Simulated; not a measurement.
# K interstitial in KF: how the atoms around it move

A K interstitial in KF, a crystal with space group Fm3̄m: neutral, in a supercell of 55 atoms whose total spin moment was set to 1 μB. The atoms were relaxed with PBEsol.

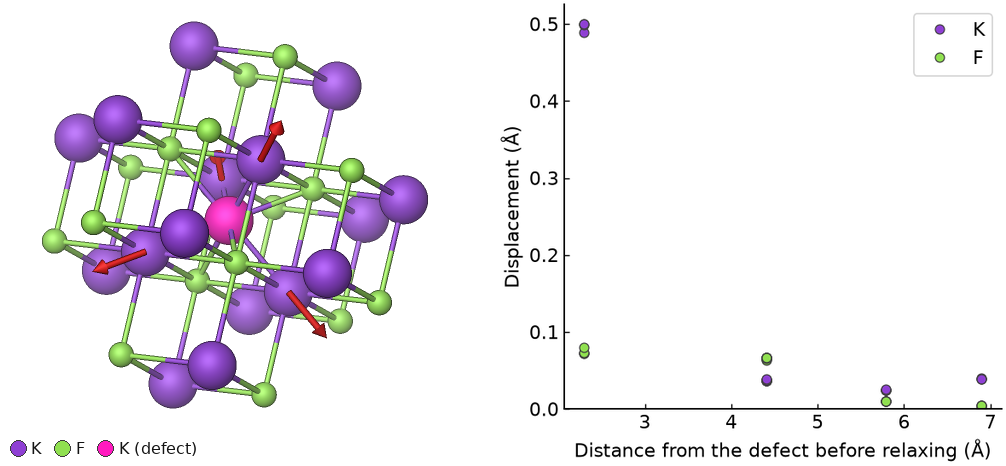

Left: the surroundings of the defect before relaxing, with arrows 3 times as long as the displacements. Right: how far each other atom moves.

The nearest neighbours of the K atom are four F and four K. Their distance from it grows from 2.30 to 2.58 Å on average. They don't all do so alike: afterwards they lie between 2.37 and 2.80 Å away. The largest displacement of another atom is 0.50 Å; beyond 5.6 Å, half the shortest distance between a defect and its periodic image, no atom moves by more than 0.04 Å.

Cost of the run (relaxation of atoms, PBEsol, spin-polarised, K28F27, 55 atoms, k-mesh 1×1×1, cutoff 420 eV): 2.4 min of wall time on 4 threads of Arm Neoverse V1, shared host.
